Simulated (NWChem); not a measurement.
# Run report: N2, NMR shielding calculation (part 1 of 4)

System: N2, SMILES N#N.
Method: BPW91/def2-TZVP, RKS, COSMO solvent water (NWChem 7.3.0).

The geometry comes from this level: PBE0-D4/def2-TZVP.

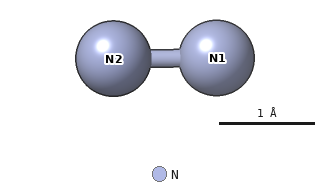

Figure 1. The input geometry (ball-and-stick view, seen on its broad side; atoms are numbered from 1 in the order of the input).

**Input**
```
start input
title "N2 nmr"
memory total 2200 mb
geometry noautosym nocenter noautoz
N      0.465500    -0.150300     0.239800
N     -0.465500     0.150300    -0.239800
end
basis spherical bse
N library def2-TZVP
end
cosmo
dielec 78.355
end
dft
xc becke88 perdew91
grid fine
direct
smear 0.001
end
property
shielding
end
set lindep:tol 0.0001
task dft property
```

Command:
```bash
nwchem input.nw > input.out
```

**Output**
```
Northwest Computational Chemistry Package (NWChem) 7.3.0
             --------------------------------------------------------

           Job information
           ---------------

    nwchem branch   = 7.3.0
    use scalapack   = T
    input           = input.nw
    prefix          = input.
    data base       = ./input.db
    status          = startup
    nproc           =        1

           Memory information
           ------------------

    heap     =     72089596 doubles =      550.0 Mbytes
    stack    =     72089601 doubles =      550.0 Mbytes
    global   =    144179200 doubles =     1100.0 Mbytes (distinct from heap & stack)
    total    =    288358397 doubles =     2200.0 Mbytes
    verify   = yes
    hardfail = no

           Directory information
           ---------------------

  0 permanent = .
  0 scratch   = .

                                NWChem Input Module
                                -------------------

                                      N2 nmr
                                      ------

 Scaling coordinates for geometry "geometry" by  1.889725989
 (inverse scale =  0.529177249)

                             Geometry "geometry" -> ""
                             -------------------------

 Output coordinates in angstroms (scale by  1.889725989 to convert to a.u.)

  No.       Tag          Charge          X              Y              Z
 ---- ---------------- ---------- -------------- -------------- --------------
    1 N                    7.0000     0.46550000    -0.15030000     0.23980000
    2 N                    7.0000    -0.46550000     0.15030000    -0.23980000

      Atomic Mass
      -----------

      N                 14.003070

 Effective nuclear repulsion energy (a.u.)      23.7983434932

            Nuclear Dipole moment (a.u.)
            ----------------------------
        X                 Y               Z
 ---------------- ---------------- ----------------
     0.0000000000     0.0000000000     0.0000000000

            XYZ format geometry
            -------------------
     2
 geometry
 N                     0.46550000    -0.15030000     0.23980000
 N                    -0.46550000     0.15030000    -0.23980000

 ==============================================================================
                                internuclear distances
 ------------------------------------------------------------------------------
       center one      |      center two      | atomic units |  angstroms
 ------------------------------------------------------------------------------
    2 N                |   1 N                |     2.05897  |     1.08956
 ------------------------------------------------------------------------------
                         number of included internuclear distances:          1
 ==============================================================================

                      Basis "ao basis" -> "" (spherical)
                      -----
  [basis functions not shown]

 Summary of "ao basis" -> "" (spherical)
 ------------------------------------------------------------------------------
       Tag                 Description            Shells   Functions and Types
 ---------------- ------------------------------  ------  ---------------------
 N                         def2-TZVP                11       31   5s3p2d1f

  perdew91 is a nonlocal functional; adding pw91lda local functional.
                              NWChem Property Module
                              ----------------------

                                      N2 nmr

  itol2e modified to match energy
  convergence criterion.

                                 NWChem DFT Module
                                 -----------------

                                      N2 nmr

 Summary of "ao basis" -> "ao basis" (spherical)
 ------------------------------------------------------------------------------
       Tag                 Description            Shells   Functions and Types
 ---------------- ------------------------------  ------  ---------------------
 N                         def2-TZVP                11       31   5s3p2d1f

 in cosmo_initialize ...

 solvent parameters
 solvname_short: unkn
 solvname_long:  unknown
 dielec:       78.3550

          ---------------
          -cosmo- solvent
          ---------------
 Cosmo: York-Karplus, doi: 10.1021/jp992097l
 dielectric constant -eps-     =  78.36
 screen = (eps-1)/(eps    )    =   0.98724
 surface charge correction     = lagrangian

   van der Waals surface
 --------------------------

 ---------- ATOMIC COORDINATES (A.U.) ------------ VDWR(ANG.) --
     1    0.87966745   -0.28402582    0.45315629     1.830
     2   -0.87966745    0.28402582   -0.45315629     1.830
 number of segments per atom =         32
 number of   points per atom =         32
 atom (   nspa,  nppa )
 ----------------------
    1 (     23,     0 )       0
    2 (     23,     0 )       0
 number of -cosmo- surface points =       46
 molecular surface =     55.204 angstrom**2
 molecular volume  =     36.840 angstrom**3
 G(cav/disp)       =      1.136 kcal/mol
 -lineq- algorithm             =   0
 -bem- low  level              =   2
 -bem- from -octahedral-
 gaussian surface charge width =   4.50000
 degree of switching           =   1.00000
 switching function tolerance  =   0.00010
 atomic radii =
 --------------
    1  7.000  1.830
    2  7.000  1.830
 ...... end of -cosmo- initialization ......

  Caching 1-el integrals
  itol2e modified to match energy
  convergence criterion.

            General Information
            -------------------
          SCF calculation type: DFT
          Wavefunction type:  closed shell.
          No. of atoms     :     2
          No. of electrons :    14
           Alpha electrons :     7
            Beta electrons :     7
          Charge           :     0
          Spin multiplicity:     1
          Use of symmetry is: off; symmetry adaption is: off
          Maximum number of iterations:  50
          This is a Direct SCF calculation.
          AO basis - number of functions:    62
                     number of shells:    22
          Convergence on energy requested:  1.00D-07
          Convergence on density requested:  1.00D-05
          Convergence on gradient requested:  5.00D-04

              XC Information
              --------------
                    Becke 1988 Exchange Functional  1.000
                Perdew 1991 Correlation Functional  1.000 non-local
            Perdew 1991 LDA Correlation Functional  1.000 local

             Grid Information
             ----------------
          Grid used for XC integration:  fine
          Radial quadrature: Mura-Knowles
          Angular quadrature: Lebedev.
          Tag              B.-S. Rad. Rad. Pts. Rad. Cut. Ang. Pts.
          ---              ---------- --------- --------- ---------
          N                   0.65       70           6.0       590
          Grid pruning is: on
          Number of quadrature shells:   140
          Spatial weights used:  Erf1

          Convergence Information
          -----------------------
          Convergence aids based upon iterative change in
          total energy or number of iterations.
          Levelshifting, if invoked, occurs when the
          HOMO/LUMO gap drops below (HL_TOL):  1.00D-02
          DIIS, if invoked, will attempt to extrapolate
          using up to (NFOCK): 10 stored Fock matrices.

                    Damping( 0%)  Levelshifting(0.5)       DIIS
                  --------------- ------------------- ---------------
          dE  on:    start            ASAP                start
          dE off:    2 iters         50 iters            50 iters

          Smearing applied:  0.10D-02 (hartree)

      Screening Tolerance Information
      -------------------------------
          Density screening/tol_rho:  1.00D-11
          AO Gaussian exp screening on grid/accAOfunc:  16
          CD Gaussian exp screening on grid/accCDfunc:  20
          XC Gaussian exp screening on grid/accXCfunc:  20
          Schwarz screening/accCoul:  1.00D-08

 Setting tolerance for linear dependence to 1.00D-04

      Superposition of Atomic Density Guess
      -------------------------------------

 Sum of atomic energies:        -108.62310363

      Non-variational initial energy
      ------------------------------

 Total energy =    -109.159310
 1-e energy   =    -194.221522
 2-e energy   =      61.263869
 HOMO         =      -0.432452
 LUMO         =       0.021710

   Time after variat. SCF:      0.1
   Time prior to 1st pass:      0.1

 Grid_pts file          = ./input.gridpts.0
 Record size in doubles =  12289        No. of grid_pts per rec  =   3070
 Max. records in memory =     31        Max. recs in file   = *********

 sigma=  0.10D-02 eFermi= -0.16720 T*S=  0.00E+00 nel(1)=   14.00 nel(

           Memory utilization after 1st SCF pass:
           Heap Space remaining (MW):       38.15            38151276
          Stack Space remaining (MW):       72.09            72089076

   convergence    iter        energy       DeltaE   RMS-Dens  Diis-err    time
 ---------------- ----- ----------------- --------- --------- ---------  ------
     COSMO gas phase
 d= 0,ls=0.0,diis     1   -109.5430318641 -1.33D+02  4.55D-03  3.83D-01     0.2
 sigma=  0.10D-02 eFermi= -0.10881 T*S=  0.00E+00 nel(1)=   14.00 nel(
 d= 0,ls=0.0,diis     2   -109.5568252668 -1.38D-02  3.02D-03  7.54D-02     0.4
 sigma=  0.10D-02 eFermi= -0.12664 T*S=  0.00E+00 nel(1)=   14.00 nel(
 d= 0,ls=0.0,diis     3   -109.5633799175 -6.55D-03  8.60D-04  1.05D-02     0.5
 sigma=  0.10D-02 eFermi= -0.12627 T*S=  0.00E+00 nel(1)=   14.00 nel(
 d= 0,ls=0.0,diis     4   -109.5644658415 -1.09D-03  1.44D-05  1.36D-06     0.6
 sigma=  0.10D-02 eFermi= -0.12629 T*S=  0.00E+00 nel(1)=   14.00 nel(
 d= 0,ls=0.0,diis     5   -109.5644660171 -1.76D-07  1.08D-06  1.18D-08     0.8
 sigma=  0.10D-02 eFermi= -0.12629 T*S=  0.00E+00 nel(1)=   14.00 nel(
 d= 0,ls=0.0,diis     6   -109.5644660185 -1.40D-09  6.79D-08  3.64D-11     0.9
 sigma=  0.10D-02 eFermi= -0.12608 T*S=  0.00E+00 nel(1)=   14.00 nel(

           Memory utilization after 1st SCF pass:
           Heap Space remaining (MW):       38.15            38151196
          Stack Space remaining (MW):       72.09            72088596

   convergence    iter        energy       DeltaE   RMS-Dens  Diis-err    time
 ---------------- ----- ----------------- --------- --------- ---------  ------
     COSMO solvation phase
 d= 0,ls=0.0,diis     1   -109.5651350760 -6.69D-04  1.27D-03  1.77D-04     1.1
 sigma=  0.10D-02 eFermi= -0.12646 T*S=  0.00E+00 nel(1)=   14.00 nel(
 d= 0,ls=0.0,diis     2   -109.5651750832 -4.00D-05  8.92D-05  2.07D-05     1.2
 sigma=  0.10D-02 eFermi= -0.12621 T*S=  0.00E+00 nel(1)=   14.00 nel(
 d= 0,ls=0.0,diis     3   -109.5651769480 -1.86D-06  2.54D-05  3.01D-06     1.4
 sigma=  0.10D-02 eFermi= -0.12629 T*S=  0.00E+00 nel(1)=   14.00 nel(
 d= 0,ls=0.0,diis     4   -109.5651772190 -2.71D-07  5.99D-06  1.37D-07     1.5
 sigma=  0.10D-02 eFermi= -0.12628 T*S=  0.00E+00 nel(1)=   14.00 nel(
 d= 0,ls=0.0,diis     5   -109.5651772322 -1.32D-08  1.30D-06  1.04D-08     1.7

         Total DFT energy =     -109.565177232219
      One electron energy =     -194.946388020144
           Coulomb energy =       75.331161129581
    Exchange-Corr. energy =      -13.716199672489
 Nuclear repulsion energy =       23.798343493223

             COSMO energy =       -0.032094162390

 Numeric. integr. density =       14.000000009370

     Total iterative time =      1.6s

                                   COSMO solvation results
                                   -----------------------

                 gas phase energy =      -109.564466018470
                 sol phase energy =      -109.565177232219
 (electrostatic) solvation energy =         0.000711213749 (    0.45 kcal/mol)

                       DFT Final Molecular Orbital Analysis
                       ------------------------------------

 Vector    1  Occ=2.000000D+00  E=-1.408995D+01
              MO Center= -1.0D-02,  3.3D-03, -5.3D-03, r^2= 3.2D-01
   Bfn.  Coefficient  Atom+Function         Bfn.  Coefficient  Atom+Function
  ----- ------------  ---------------      ----- ------------  ---------------
    33      0.447618  2 N  s                  2      0.437871  1 N  s
    32      0.320604  2 N  s                  1      0.313616  1 N  s
    34      0.027211  2 N  s                  3      0.026663  1 N  s

 Vector    2  Occ=2.000000D+00  E=-1.408857D+01
              MO Center=  1.0D-02, -3.3D-03,  5.3D-03, r^2= 3.2D-01
   Bfn.  Coefficient  Atom+Function         Bfn.  Coefficient  Atom+Function
  ----- ------------  ---------------      ----- ------------  ---------------
     2      0.447379  1 N  s                 33     -0.437627  2 N  s
     1      0.320740  1 N  s                 32     -0.313755  2 N  s
     3      0.025181  1 N  s

 Vector    3  Occ=2.000000D+00  E=-1.039192D+00
              MO Center= -4.7D-06,  1.5D-06, -2.4D-06, r^2= 4.3D-01
   Bfn.  Coefficient  Atom+Function         Bfn.  Coefficient  Atom+Function
  ----- ------------  ---------------      ----- ------------  ---------------
     3      0.266973  1 N  s                 34      0.266980  2 N  s
     4      0.242708  1 N  s                 35      0.242715  2 N  s
     2     -0.172182  1 N  s                 33     -0.172185  2 N  s
     6     -0.155455  1 N  px                37      0.155456  2 N  px
     8     -0.080082  1 N  pz                39      0.080083  2 N  pz

 Vector    4  Occ=2.000000D+00  E=-4.919349D-01
              MO Center= -7.2D-05,  2.3D-05, -3.7D-05, r^2= 1.3D+00
   Bfn.  Coefficient  Atom+Function         Bfn.  Coefficient  Atom+Function
  ----- ------------  ---------------      ----- ------------  ---------------
     4      0.388417  1 N  s                 35     -0.388436  2 N  s
     3      0.259020  1 N  s                 34     -0.259029  2 N  s
     5      0.201830  1 N  s                 36     -0.201843  2 N  s
     2     -0.163841  1 N  s                 33      0.163846  2 N  s
     6      0.127179  1 N  px                37      0.127214  2 N  px

 Vector    5  Occ=2.000000D+00  E=-4.259738D-01
              MO Center= -1.6D-05,  5.2D-06, -8.2D-06, r^2= 8.7D-01
   Bfn.  Coefficient  Atom+Function         Bfn.  Coefficient  Atom+Function
  ----- ------------  ---------------      ----- ------------  ---------------
     8      0.241873  1 N  pz                39      0.241885  2 N  pz
     7      0.218203  1 N  py                38      0.218213  2 N  py
    11      0.194410  1 N  pz                42      0.194420  2 N  pz
    10      0.175453  1 N  py                41      0.175461  2 N  py
    14      0.085159  1 N  pz                45      0.085163  2 N  pz

 Vector    6  Occ=2.000000D+00  E=-4.257994D-01
              MO Center= -1.6D-05,  5.2D-06, -8.2D-06, r^2= 8.7D-01
   Bfn.  Coefficient  Atom+Function         Bfn.  Coefficient  Atom+Function
  ----- ------------  ---------------      ----- ------------  ---------------
     7      0.230606  1 N  py                38      0.230617  2 N  py
    10      0.185404  1 N  py                41      0.185413  2 N  py
     8     -0.171562  1 N  pz                39     -0.171571  2 N  pz
     6      0.162749  1 N  px                37      0.162757  2 N  px
    11     -0.137903  1 N  pz                42     -0.137909  2 N  pz

 Vector    7  Occ=2.000000D+00  E=-3.762841D-01
              MO Center=  7.5D-05, -2.4D-05,  3.9D-05, r^2= 1.3D+00
   Bfn.  Coefficient  Atom+Function         Bfn.  Coefficient  Atom+Function
  ----- ------------  ---------------      ----- ------------  ---------------
     6      0.295298  1 N  px                37     -0.295290  2 N  px
     5      0.202881  1 N  s                 36      0.202850  2 N  s
     9      0.196512  1 N  px                40     -0.196506  2 N  px
     4      0.170714  1 N  s                 35      0.170673  2 N  s
     8      0.152099  1 N  pz                39     -0.152094  2 N  pz
```

The NWChem run behind this (2 atoms in its input) took 4.2 s of wall time on one thread of AMD EPYC 9R45 (Zen 5). The host was shared with other jobs, which can slow a run.
